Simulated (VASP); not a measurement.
# Electronic density of states of HfSiO₄

Hafnon (HfSiO₄), tetragonal, space group I4₁/amd (No. 141); a = 6.600 Å and c = 6.002 Å. Calculated in VASP with the PBE+rVV10 functional (8 × 8 × 8 k-points). The cell was relaxed with PBE+rVV10. Zero is the top of the valence band.

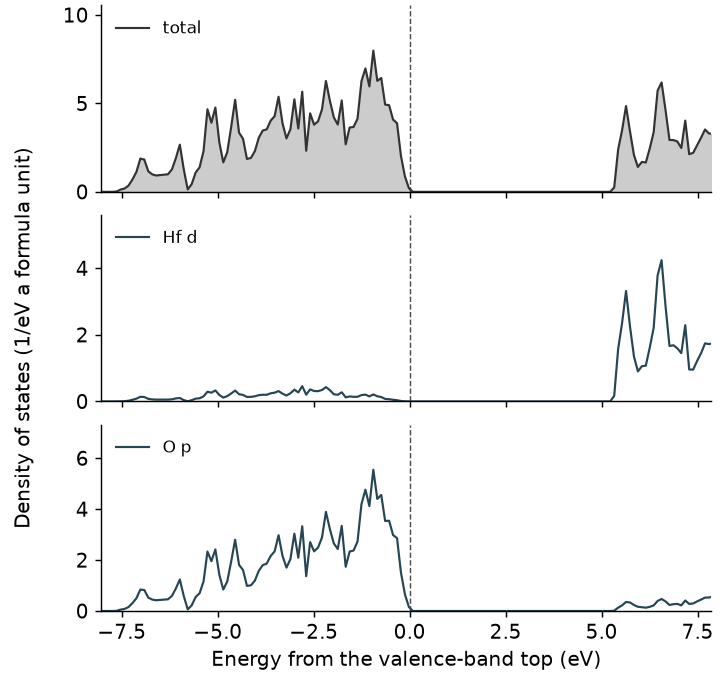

## Read from the plot

1. How wide is the gap?
2. What is the uppermost eV of filled states made of?
3. What makes up the first eV above the gap?

## Answers

1. 5.36 eV.
2. Mostly O p (about 70 %).
3. Mostly Hf d (about 65 %).

Gaps from PBE tend to be too small. Shares are parts of the total, and like the curves by orbital they count only what lies inside spheres round the atoms. Spin–orbit coupling is left out.

The run (VASP, SCF and DOS, PBE+rVV10, HfSiO4, 12 atoms, k-mesh 8×8×8, cutoff 520 eV) took 2.1 min on 4 MPI ranks of AMD EPYC 9R45 (Zen 5), shared host.
